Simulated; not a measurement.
The system is EuNi2As2, space group I4/mmm.

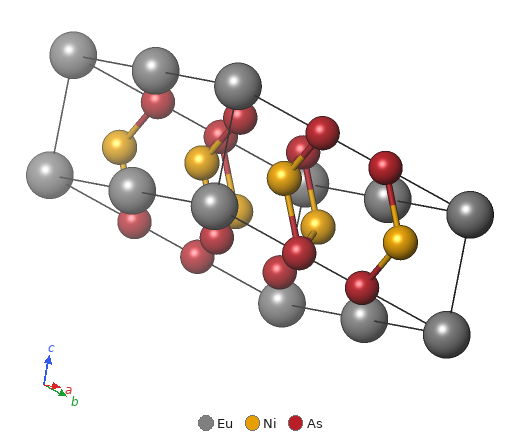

The structure (europium grey, nickel orange, arsenic red). Some periodic images of atoms are drawn too.

It takes space group I4/mmm (No. 139, tetragonal). Conventional cell: a = 4.087 Å, b = 4.087 Å, c = 10.127 Å, α = 90.00°, β = 90.00°, γ = 90.00°. Nearest to Eu lie 10 As at 3.20 to 3.69 Å and 8 Ni at 3.25 Å. Nearest to Ni lie 4 As at 2.35 Å and 4 Ni at 2.89 Å and 4 Eu at 3.25 Å. As has 4 Ni at 2.35 Å and 5 As at 2.74 to 3.71 Å and 5 Eu at 3.20 to 3.69 Å nearest. Farther neighbours are not listed.

```yaml
crystal:
  lattice:
    - [-4.08744, 4.08744, 10.12678]
    - [0.00000, 0.00000, 10.12678]
    - [0.00000, 4.08744, 0.00000]
  atoms:
    - { symbol: Eu, position: [0.00000, 0.00000, 0.00000] }
    - { symbol: Eu, position: [0.50000, 0.00000, 0.00000] }
    - { symbol: Ni, position: [0.00000, 0.25000, 0.50000] }
    - { symbol: Ni, position: [0.50000, 0.25000, 0.50000] }
    - { symbol: Ni, position: [0.50000, 0.75000, 0.50000] }
    - { symbol: Ni, position: [0.00000, 0.75000, 0.50000] }
    - { symbol: As, position: [0.00000, 0.63540, 0.00000] }
    - { symbol: As, position: [0.50000, 0.63540, 0.00000] }
    - { symbol: As, position: [0.00000, 0.36460, 0.00000] }
    - { symbol: As, position: [0.50000, 0.36460, 0.00000] }
```

Computed with an electronic-structure code: PBEsol with U = 6 eV on Eu f; plane-wave spin-polarised DFT, collinear, default PAW files, self-consistent single point. Settings: cutoff 420 eV, 8×16×16 k-mesh, Fermi-Dirac occupations, smearing width 0.05 eV, search for lower states off, initial order antiferro q=(1/2,1/2,1/2) +-+--+, supercell matrix ([2, 0, 0], [1, 1, 0], [1, 0, 1]), start orbitals atoms, PAW set soft 2, starting moments 7 -7 1 -1 -1 1 0 0 0 0 μB. Functional: PBEsol with U = 6 eV on Eu f. The cell is a computed entry of a database, at its computed volume; whether it is the phase that this substance takes at low temperature was not checked, so the results belong to this structure alone. The program's own search for lower states was off in the run that this rests on. The 4f shell is half filled, so it carries no orbital moment to first order.

**Question.** Give the site moment at this level of theory.

By Hund's rule a half-filled 4f shell holds seven parallel spins, so Eu carries about 7 μB. Opposed moments of equal size cancel, so the cell has no net moment. Symmetry leaves 3 kinds of site among the 10 atoms, and equivalent atoms carry values of equal size. Of the site moment by atom, the largest in size is 6.89 μB, on Eu1.

Site moment by atom:

```
atom  site moment (μB)
 Eu1              6.89
 Eu2             -6.89
 Ni3              0.00
 Ni4              0.00
 Ni5              0.00
 Ni6              0.00
 As7              0.01
 As8             -0.01
 As9              0.01
As10             -0.01
```

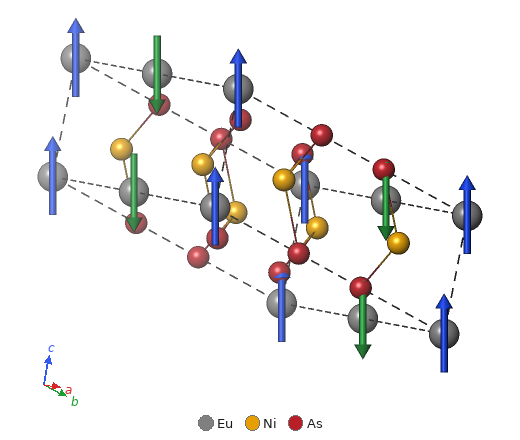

Site moment as arrows, the longest 6.89 μB. Up and down stand for the sign. Arrows give size and sign along the axis of quantisation, drawn up and down the page. The two directions have two colours.

Run time: 3.7 min on 4 threads of Arm Neoverse V2, shared host (SCF, PBEsol+U, spin-polarised, EuNi2As2, 10 atoms, k-mesh 8×16×16, cutoff 420 eV).

[Logs and program files are shortened in this print: banners, set-up blocks, solver, clock and traceback lines can be left out without a mark of their own.]

[Logs are printed without paths, hosts, clocks, repeated set-up lines and the standing remarks that a program may print on its own settings, such as how far it seeks lower states.]

[Hosts, paths, dates, database ids (printed as entryN), source tags and the programs' standing remarks are cut or masked in the printed files.]

[Where a cell is said to come from a database of computed structures, the database is the Materials Project.]
